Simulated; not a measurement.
# Magnetic order in a calculation of GaFe₃

GaFe₃ (space group P6₃/mmc, No. 194). Collinear spins, PBEsol. Red arrows stand for moments up, blue ones for moments down; the arrows' direction in space is only a way to draw them. Other atoms are drawn small. Thin lines mark a cell that repeats in the calculation.

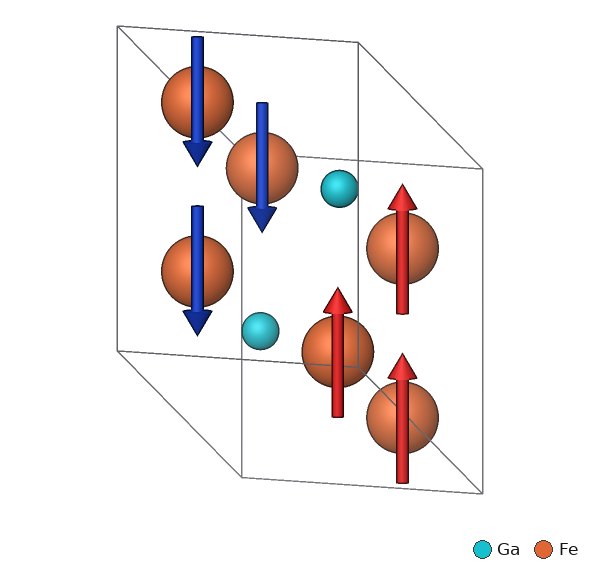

The Fe atoms carry 1.87 μB each, as the program attributes them to the atoms. Counted once each, as many moments point up as down, so the order is antiferromagnetic. Seen from any one Fe atom, both Fe at 2.47 Å are parallel; all four Fe at 2.55 Å are antiparallel; both Fe at 2.69 Å are parallel. Whether this order is the lowest in energy takes runs of other orders to tell.

Cost of the run (SCF, PBEsol, spin-polarised, GaFe3, 8 atoms, k-mesh 8×8×8, cutoff 420 eV): 45 s of wall time on 4 threads of Arm Neoverse V1, shared host.
